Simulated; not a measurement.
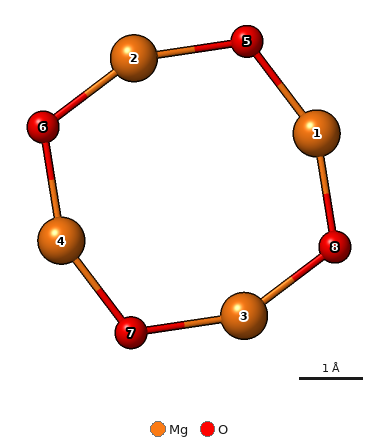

Figure 1. The input geometry (ball-and-stick view, seen on its broad side; atoms are numbered from 1 in the order of the input). Sticks mark near contacts. Bond lengths as drawn: Mg–O 1.84 Å.

# Run report: Mg4O4, single-point calculation

- system: Mg4O4
- method: UKS r2SCAN-D4/def2-TZVP

The geometry comes from this level: PBE-D4/def2-SVP.

The input
```yaml
crystal:
  periodic: [false, false, false]
  atoms:
    - {symbol: Mg, position_ang: [-0.713898, 0.734793, -1.989438]}
    - {symbol: Mg, position_ang: [2.120342, 0.287405, -0.654686]}
    - {symbol: Mg, position_ang: [-2.120365, -0.287439, 0.654683]}
    - {symbol: Mg, position_ang: [0.713903, -0.734764, 1.989459]}
    - {symbol: O, position_ang: [1.123095, 0.816014, -2.111426]}
    - {symbol: O, position_ang: [2.263205, -0.356988, 1.065889]}
    - {symbol: O, position_ang: [-1.123078, -0.816443, 2.111246]}
    - {symbol: O, position_ang: [-2.263204, 0.357422, -1.065716]}
basis:
  gaussian: {orbitals: def2-TZVP, initial_orbitals: start.molden}
magnetization: {spin_polarized: true, initial_magnetization: 0}
hamiltonian: {xc: r2scan, dispersion: d4}
scf: {omitted_lower_state_checks: [starts]}
output: {orbitals: {seedname: orbitals}}
```

Launched with:
```bash
dft run in.yaml --threads 4 --pin off --events-out ev --progress --plain --max-ram 4787MiB
```

What the program printed
```
Functional definition: r2SCAN
  name "r2SCAN"
  cite "Furness, Kaplan, Ning, Perdew & Sun, J. Phys. Chem. Lett. 11, 8208 (2020) doi:10.1021/acs.jpclett.0c02405"
  cite "Furness, Kaplan, Ning, Perdew & Sun, J. Phys. Chem. Lett. 11, 9248 (2020) doi:10.1021/acs.jpclett.0c03077"
  parent r2scan
  parameter k0 = 0.174
  parameter k1 = 0.065
  parameter a1 = 4.9479
  exchange = r2scan_x(k0 = k0, k1 = k1, a1 = a1)
  correlation = r2scan_c
these checks for a lower state are left out or cut short: starts
1756 factors; their error is unknown
mean field evaluation 1: about -29970.7279 eV, gradient 5.2e0 eV
mean field evaluation 2: about -29970.7705 eV, gradient 7.4e-2 eV
mean field evaluation 4: about -29970.7383 eV, gradient 2.1e-4 eV
mean field -29970.73830986 eV, -1101.4043179912 hartree, gradient 1.6e-5 eV, S^2 0.000000; 0 other end points of the search recorded, 0 dependent functions left out
reference -29970.73834265 eV, -1101.4043191963 hartree; 40, 40 occupied and 212, 212 virtual orbitals, 1756 factors
Total energy: -29970.79693019 eV, -1101.4064722488 hartree
Checks for a lower state left out: starts
```

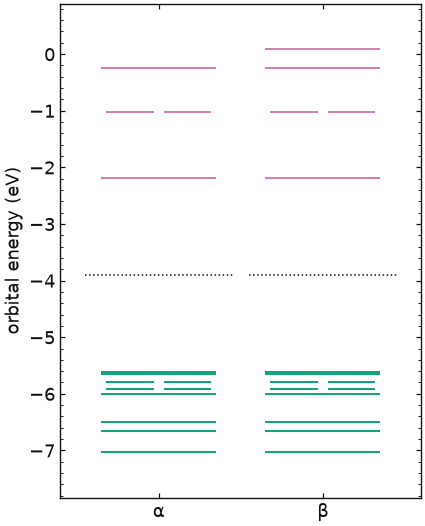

Figure 2. Orbital energies near the frontier for α and β spins; the dotted line parts filled from empty levels, and levels within 0.02 eV of each other stand side by side. α: highest filled −5.62 eV, lowest empty −2.19 eV, 3.43 eV apart; β: highest filled −5.62 eV, lowest empty −2.19 eV, 3.43 eV apart.

Summary

```csv
quantity,value
outcome,converged
total energy,−29970.7969 eV
mean-field energy,−29970.7383 eV
dispersion energy,−0.0586 eV
SCF solution under orbital rotations,stable
HOMO,−5.62 eV
LUMO,−2.19 eV
hardware,"4 threads of Arm Neoverse V2, 23 GiB of memory available, shared host"
wall time,11 s (CPU time 40 s)
peak memory,0.61 GiB
```
